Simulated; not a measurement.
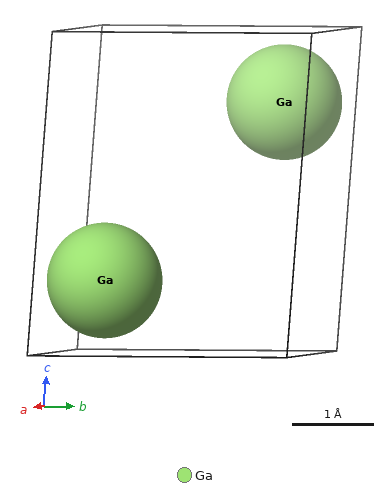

Figure 1. The structure (spheres-only view of the cell of the calculation, seen at an oblique angle).

## Ga: phonon calculation

The run: phonon calculation of Ga (2 atoms in the cell). Method and program: DFT, PBEsol, PAW with the program's default frozen-core files, scalar-relativistic; harmonic phonons by finite displacements, no spin polarisation.

The structure derives from a Materials Project entry. It belongs to a series of runs on one base structure; here: volume scaled by 1.015, PAW files.

The input:
```yaml
crystal:
  lattice:
    - [2.77985722915, 0.0, -0.01543474361]
    - [0.0, 3.29703245807, 0.0]
    - [-1.36629186593, 0.0, 3.98345911985]
  atoms:
    - { symbol: Ga, position: [0.865211503213, 0.25, 0.231082088973] }
    - { symbol: Ga, position: [0.134788496787, 0.75, 0.768917911027] }
kpoints:
  mp_grid: { grid: [14, 12, 10] }
scf:
  occupations: { method: fermi_dirac, width: 0.08 }
hamiltonian:
  xc: pbesol
  pseudopotentials: { kind: paw }
phonons:
  supercell: [1, 1, 1]
```

Run as:
```bash
dft run input.yaml --threads 1 --pin off --max-ram 3072MiB --backend cpu --events-out ev --progress --plain --runs-dir out
```

Log:
```
Engine: dft, x86_64-unknown-linux-gnu
Pseudopotentials: kind: paw
Pseudopotential: Ga, paw, valence charge 13, recommended cutoff 420 eV (normal), Ga.paw
Functional definition: PBEsol
  exchange = pbesol_x
  correlation = pbesol_c
Crystal: 2 atoms, lattice volume = 36.440 Å³
Basis set: ecut = 420 eV, 699 PW (Γ), exchange–correlation on 40×48×60 points (8 copies of the dense FFT grid, shifted against one another)
Bands: 17, of which v1, the nominal top of the filled ones, is band 13 counted from 1 (12 counted from 0)
Symmetry: 4 space group operations
k-points: 504 of 1680
Non-local potential: Ga, projectors of the file, l = 0: 2, l = 1: 2, l = 2: 3, l = 3: 1
PAW form: soft (Blöchl's): semilocal exchange-correlation on the pseudo side does not see the compensation charge
PAW frozen core: Ga, regenerated for the run's functional, and the local potential with it (the file was generated under x = pbe(κ = 0.804, μ = 0.2195149727645171), c = pbe(β = 0.06672455060314922))
PAW one-centre angular grid: Ga, 590 points (default); XC on 64 Gauss nodes
Initial density: superposition of atomic densities (neutral atoms: chi_scale 0, normalization atom), corrected by the library's trained network
Initial wavefunctions: pseudopotential atomic-orbital guess
Functional: x = pbesol(κ = 0.804, μ = 0.12345679012345678), c = pbesol(β = 0.046)
SCF iter   1: F=—  HF=-7486.390471 eV  |F-HF|=—  |Δ(HF+E_count)|=         —  Δρ=2.27e-3  dr2=1.20e-3  ethr=1.77e-3  ⟨swp⟩=5.2  Hψ=38937  notcnv=0
preconditioner: auto → Kerker (q_TF=auto, 2.579 Å⁻¹)  [metal: Δε(μ)=0.008 eV  Ē_g=17.229 eV  σ=0.080 eV  W_gap=0.02  n_scr=12 (ndim 8)  ℏωp=31.4 eV  f_vac=0.000  D(μ)=0.70/eV (n_scr^D=2)]
SCF iter   2: F=—  HF=-7486.389171 eV  |F-HF|=—  |Δ(HF+E_count)|=   1.30e-3  Δρ=1.15e-3  dr2=3.94e-4  ethr=4.61e-6  ⟨swp⟩=2.0  Hψ=18170  notcnv=0
SCF iter   3: F=—  HF=-7486.389135 eV  |F-HF|=—  |Δ(HF+E_count)|=   3.68e-5  Δρ=4.74e-4  dr2=1.06e-4  ethr=1.52e-6  ⟨swp⟩=1.0  Hψ=8545  notcnv=0
SCF iter   4: F=—  HF=-7486.389111 eV  |F-HF|=—  |Δ(HF+E_count)|=   2.39e-5  Δρ=1.06e-4  dr2=7.63e-6  ethr=4.07e-7  ⟨swp⟩=2.3  Hψ=11615  notcnv=0
SCF iter   5: F=—  HF=-7486.389109 eV  |F-HF|=—  |Δ(HF+E_count)|=   1.50e-6  Δρ=9.83e-5  dr2=1.69e-6  ethr=2.94e-8  ⟨swp⟩=2.0  Hψ=15119  notcnv=0
SCF iter   6: F=—  HF=-7486.389107 eV  |F-HF|=—  |Δ(HF+E_count)|=   2.57e-6  Δρ=3.18e-5  dr2=1.47e-7  ethr=6.52e-9  ⟨swp⟩=2.0  Hψ=15098  notcnv=0
SCF iter   7: F=—  HF=-7486.389107 eV  |F-HF|=—  |Δ(HF+E_count)|=   9.17e-9  Δρ=1.34e-5  dr2=2.93e-8  ethr=5.64e-10  ⟨swp⟩=2.0  Hψ=14818  notcnv=0
SCF iter   8: F=—  HF=-7486.389107 eV  |F-HF|=—  |Δ(HF+E_count)|=   1.35e-8  Δρ=2.30e-6  dr2=1.04e-9  ethr=1.13e-10  ⟨swp⟩=2.0  Hψ=13679  notcnv=0
SCF iter   9: F=-7486.389107 eV  HF=-7486.389107 eV  |F-HF|=7.73e-11  |Δ(HF+E_count)|=  4.89e-10  Δρ=5.37e-7  dr2=5.35e-11  ethr=1.00e-12  ⟨swp⟩=3.2  Hψ=38157  notcnv=0
SCF 1 converged in 9 iterations: F = -7486.389107 eV  dr2 = 5.35e-11
  greatest PAW one-centre occupation: 0.994 electrons in one spin orbital (limit 2), on the Ga atom at site 1 (counted from 0), in its partial waves of l = 2
Symmetry: 2 space group operations
k-points: 504 of 1680 (time reversal used)
Initial density: handed on by an earlier stage of this run
Initial wavefunctions: those handed on with the density
iter 1 solved again at ethr=2.66e-8 eV; its pass at ethr=3.10e-3 eV (dr2=6.93e-6 eV) is discarded
SCF iter   1: F=—  HF=-7486.389108 eV  |F-HF|=—  |Δ(HF+E_count)|=         —  Δρ=1.32e-4  dr2=2.29e-6  ethr=2.66e-8  ⟨swp⟩=2.0  Hψ=46893  notcnv=0  defer=4
preconditioner: auto → Kerker (q_TF=auto, 2.579 Å⁻¹)  [metal: Δε(μ)=0.006 eV  Ē_g=17.274 eV  σ=0.080 eV  W_gap=0.02  n_scr=12 (ndim 8)  ℏωp=31.4 eV  f_vac=0.000  D(μ)=0.70/eV (n_scr^D=2)]
SCF iter   2: F=—  HF=-7486.389108 eV  |F-HF|=—  |Δ(HF+E_count)|=   5.34e-7  Δρ=7.49e-5  dr2=8.92e-7  ethr=8.81e-9  ⟨swp⟩=1.0  Hψ=8545  notcnv=0  defer=4
SCF iter   3: F=—  HF=-7486.389108 eV  |F-HF|=—  |Δ(HF+E_count)|=   1.34e-7  Δρ=6.68e-6  dr2=7.25e-9  ethr=3.43e-9  ⟨swp⟩=1.2  Hψ=8639  notcnv=0  defer=4
SCF iter   4: F=—  HF=-7486.389108 eV  |F-HF|=—  |Δ(HF+E_count)|=   2.27e-9  Δρ=2.48e-6  dr2=1.42e-9  ethr=2.79e-11  ⟨swp⟩=2.0  Hψ=15134  notcnv=0  defer=4
SCF iter   5: F=—  HF=-7486.389108 eV  |F-HF|=—  |Δ(HF+E_count)|=   1.23e-9  Δρ=9.79e-7  dr2=2.84e-10  ethr=5.46e-12  ⟨swp⟩=2.0  Hψ=15105  notcnv=0  defer=4
SCF iter   6: F=—  HF=-7486.389108 eV  |F-HF|=—  |Δ(HF+E_count)|=  3.73e-11  Δρ=2.80e-7  dr2=2.95e-11  ethr=1.09e-12  ⟨swp⟩=2.0  Hψ=14368  notcnv=0  defer=4
SCF iter   7: F=-7486.389108 eV  HF=-7486.389108 eV  |F-HF|=0.00e0  |Δ(HF+E_count)|=  7.28e-12  Δρ=6.64e-8  dr2=1.35e-12  ethr=1.00e-12  ⟨swp⟩=5.3  Hψ=37234  notcnv=0
SCF 2 converged in 7 iterations: F = -7486.389108 eV  dr2 = 1.35e-12
iter 1 solved again at ethr=2.52e-12 eV; its pass at ethr=3.10e-3 eV (dr2=6.56e-10 eV) is discarded
SCF iter   1: F=—  HF=-7486.389105 eV  |F-HF|=—  |Δ(HF+E_count)|=         —  Δρ=2.47e-6  dr2=5.09e-10  ethr=2.52e-12  ⟨swp⟩=2.9  Hψ=50407  notcnv=0  defer=1
preconditioner: auto → Kerker (q_TF=auto, 2.579 Å⁻¹)  [metal: Δε(μ)=0.004 eV  Ē_g=17.275 eV  σ=0.080 eV  W_gap=0.01  n_scr=12 (ndim 8)  ℏωp=31.4 eV  f_vac=0.000  D(μ)=0.70/eV (n_scr^D=2)]
SCF iter   2: F=—  HF=-7486.389103 eV  |F-HF|=—  |Δ(HF+E_count)|=   2.00e-6  Δρ=1.03e-6  dr2=8.26e-11  ethr=1.96e-12  ⟨swp⟩=2.0  Hψ=15122  notcnv=0  defer=1
SCF iter   3: F=—  HF=-7486.389103 eV  |F-HF|=—  |Δ(HF+E_count)|=  1.64e-11  Δρ=5.59e-7  dr2=2.99e-11  ethr=1.00e-12  ⟨swp⟩=1.0  Hψ=8545  notcnv=0  defer=1
SCF iter   4: F=-7486.389103 eV  HF=-7486.389103 eV  |F-HF|=1.82e-12  |Δ(HF+E_count)|=    0.00e0  Δρ=6.50e-8  dr2=1.41e-12  ethr=1.00e-12  ⟨swp⟩=4.1  Hψ=38587  notcnv=0
SCF 3 converged in 4 iterations: F = -7486.389103 eV  dr2 = 1.41e-12
  greatest PAW one-centre occupation: 0.994 electrons in one spin orbital (limit 2), on the Ga atom at site 0 (counted from 0), in its partial waves of l = 2
Symmetry: 1 space group operations
k-points: 844 of 1680 (time reversal used)
iter 1 solved again at ethr=1.74e-8 eV; its pass at ethr=3.10e-3 eV (dr2=4.52e-6 eV) is discarded
SCF iter   1: F=—  HF=-7486.389098 eV  |F-HF|=—  |Δ(HF+E_count)|=         —  Δρ=1.27e-4  dr2=2.65e-6  ethr=1.74e-8  ⟨swp⟩=2.1  Hψ=79253  notcnv=0  defer=4
preconditioner: auto → Kerker (q_TF=auto, 2.579 Å⁻¹)  [metal: Δε(μ)=0.005 eV  Ē_g=17.275 eV  σ=0.080 eV  W_gap=0.02  n_scr=12 (ndim 8)  ℏωp=31.4 eV  f_vac=0.000  D(μ)=0.70/eV (n_scr^D=2)]
SCF iter   2: F=—  HF=-7486.389095 eV  |F-HF|=—  |Δ(HF+E_count)|=   2.51e-6  Δρ=7.06e-5  dr2=1.04e-6  ethr=1.02e-8  ⟨swp⟩=1.0  Hψ=14321  notcnv=0  defer=4
SCF iter   3: F=—  HF=-7486.389095 eV  |F-HF|=—  |Δ(HF+E_count)|=   1.73e-7  Δρ=8.78e-6  dr2=3.01e-8  ethr=4.00e-9  ⟨swp⟩=2.5  Hψ=24572  notcnv=0  defer=4
SCF iter   4: F=—  HF=-7486.389095 eV  |F-HF|=—  |Δ(HF+E_count)|=   1.34e-9  Δρ=4.93e-6  dr2=6.35e-9  ethr=1.16e-10  ⟨swp⟩=2.0  Hψ=25277  notcnv=0  defer=4
SCF iter   5: F=—  HF=-7486.389095 eV  |F-HF|=—  |Δ(HF+E_count)|=   6.77e-9  Δρ=1.49e-6  dr2=1.06e-9  ethr=2.44e-11  ⟨swp⟩=2.0  Hψ=25270  notcnv=0  defer=4
SCF iter   6: F=—  HF=-7486.389095 eV  |F-HF|=—  |Δ(HF+E_count)|=  1.33e-10  Δρ=4.25e-7  dr2=8.42e-11  ethr=4.09e-12  ⟨swp⟩=2.6  Hψ=23738  notcnv=0  defer=4
SCF iter   7: F=—  HF=-7486.389095 eV  |F-HF|=—  |Δ(HF+E_count)|=  7.28e-12  Δρ=1.76e-7  dr2=7.12e-12  ethr=1.00e-12  ⟨swp⟩=2.1  Hψ=25305  notcnv=0  defer=4
SCF iter   8: F=-7486.389095 eV  HF=-7486.389095 eV  |F-HF|=4.55e-12  |Δ(HF+E_count)|=  6.37e-12  Δρ=8.05e-8  dr2=1.82e-12  ethr=1.00e-12  ⟨swp⟩=5.1  Hψ=62190  notcnv=0
SCF 4 converged in 8 iterations: F = -7486.389095 eV  dr2 = 1.82e-12
iter 1 solved again at ethr=3.00e-12 eV; its pass at ethr=3.10e-3 eV (dr2=7.79e-10 eV) is discarded
SCF iter   1: F=—  HF=-7486.389100 eV  |F-HF|=—  |Δ(HF+E_count)|=         —  Δρ=2.55e-6  dr2=6.11e-10  ethr=3.00e-12  ⟨swp⟩=3.0  Hψ=85659  notcnv=0  defer=5
preconditioner: auto → Kerker (q_TF=auto, 2.579 Å⁻¹)  [metal: Δε(μ)=0.007 eV  Ē_g=17.274 eV  σ=0.080 eV  W_gap=0.02  n_scr=12 (ndim 8)  ℏωp=31.4 eV  f_vac=0.000  D(μ)=0.70/eV (n_scr^D=2)]
SCF iter   2: F=—  HF=-7486.389098 eV  |F-HF|=—  |Δ(HF+E_count)|=   1.98e-6  Δρ=9.92e-7  dr2=7.51e-11  ethr=2.35e-12  ⟨swp⟩=2.0  Hψ=25334  notcnv=0  defer=5
SCF iter   3: F=—  HF=-7486.389098 eV  |F-HF|=—  |Δ(HF+E_count)|=  1.82e-11  Δρ=5.68e-7  dr2=3.46e-11  ethr=1.00e-12  ⟨swp⟩=1.1  Hψ=15117  notcnv=0  defer=5
SCF iter   4: F=-7486.389098 eV  HF=-7486.389098 eV  |F-HF|=2.73e-12  |Δ(HF+E_count)|=  3.64e-12  Δρ=7.29e-8  dr2=2.17e-12  ethr=1.00e-12  ⟨swp⟩=4.1  Hψ=65075  notcnv=0
SCF 5 converged in 4 iterations: F = -7486.389098 eV  dr2 = 2.17e-12
SCF converged after 9 iterations
Free energy (F): -7486.389107 eV
Harris-Foulkes:  -7486.389107 eV  (|F-HF|=7.73e-11)
Internal energy: -7486.374365 eV  (E = F + TS)
E sigma→0 (E₀):  -7486.381736 eV
Entropy (-TS):   -0.014742 eV (-7.371 meV/atom)
Fermi energy:    9.991729 eV
--- Per-component energies (eV) ---
  E_band       = -65.464032
  E_kinetic    = 230.727506
  E_local      = -3567.927074  (includes V_loc(G=0)·N_el)
  E_nonlocal   = 847.166265
  E_hartree    = 1677.138292
  E_xc         = -138.110802
  E_vxc        = -117.266156  (∫ρ·V_xc dr)
  E_paw        = -3893.062642  (= ΣΔE_a)
  E_vpaw       = -812.441515  (= ΣTr[D̂ρ^β])
  E_aug_tail   = -0.000217  (compensation charges beyond the density's cutoff)
  E_ewald      = -2644.031648
  E_core_change = 1.725956  (= ΣΔE_core)
  E_smearing   = -0.014742  (= −TS)
  E_closure    = 0.000000  (closes the sum)
  Σ components = -7486.389107   (vs F -7486.389107, Δ=0.00e0)
--- Forces (eV/Å), atoms counted from 1 ---
  atom   1  Ga    -0.00082380     0.00000000     0.00073062
  atom   2  Ga     0.00082380    -0.00000000    -0.00073062
  max |Σ_I F_I| component: 1.08e-19 eV/Å
--- Band table (eV; the first three rows and the last of 504) ---
  k-point 0: bands = ["-5.1447", "-5.1420", "-5.0798", "-5.0745", "-4.8111", "-4.8094", "-4.7588", "-4.7506", "-4.7424", "-4.6033", "-1.4040", "7.9579", "8.5944", "11.6895", "15.4843", "19.1942", "20.2860"]
  k-point 1: bands = ["-5.1461", "-5.1305", "-5.1005", "-5.0417", "-4.8273", "-4.8160", "-4.7495", "-4.7439", "-4.7416", "-4.6179", "-1.3093", "6.4778", "10.1897", "11.8007", "15.6273", "18.6970", "19.7481"]
  k-point 2: bands = ["-5.1643", "-5.0966", "-5.0864", "-5.0071", "-4.8527", "-4.8294", "-4.7708", "-4.7305", "-4.7133", "-4.6597", "-1.0245", "4.8760", "12.0842", "12.1309", "16.1058", "18.0459", "18.3262"]
  k-point 503: bands = ["-5.0974", "-5.0974", "-5.0567", "-5.0567", "-4.8172", "-4.8172", "-4.7643", "-4.7643", "-4.6330", "-4.6330", "7.0915", "7.0915", "8.2530", "8.2530", "12.0429", "12.0429", "14.4681"]
--- Phonons: 4 displaced members + reference (amplitude 0.0025 Å, Σ member SCF iterations 23) ---
  symmetry images taken by strict's conditions (phonons.symmetry_images: auto; settled by no image being taken that strict refuses)
  ASR residual: 2.930e-5 → 0.000e0 eV/Å²; symmetrization residual: 7.678e-6 eV/Å²
  largest component of a force at the reference: 8.2e-4 eV/Å
  ASR residual per site (eV/Å²): 2.93e-5 2.93e-5
  Γ frequencies (cm⁻¹): 0.00 0.00 0.00 50.88 123.62 188.63
  density of states and harmonic sums: on the 23×19×16 q-mesh, interpolated from the force constants of a 1×1×1 supercell (no non-analytic term)
  largest difference from the sums on the solved wave vectors: F 7.60e-1 eV, S 1.01e-3 and C_V 2.45e-4 eV/K
  zero-point energy: 0.028646 eV/cell   skipped modes (ω ≤ 0): 555, of them read as no rigid motion or as one in doubt: 552 (1.575e-1 modes/cell left out, lowest 0.00 cm⁻¹)   left out of the sums: 2.63e-2 of the cell's modes: C_V's classical limit lies that fraction below 3 k_B per atom; for a crystal, a wire or a layer, F and S can be off by more, and a phonons.interpolated_qmesh denser along its periods is the remedy for the sampling
```

Results in brief:

```json
{"quantity": "outcome", "value": "converged"}
{"quantity": "space group (tolerance 0.01 Å)", "value": "Cmcm (63)"}
{"quantity": "electrons treated", "value": "26"}
{"quantity": "free energy", "value": "−7486.3891 eV"}
{"quantity": "Fermi energy", "value": "9.992 eV"}
{"quantity": "largest force (length of the vector)", "value": "0.001 eV/Å"}
{"quantity": "hardware", "value": "1 thread of Intel Xeon (Sapphire Rapids), 64 GiB of memory available, shared host"}
{"quantity": "wall time", "value": "2 min"}
{"quantity": "peak memory", "value": "0.94 GiB"}
```
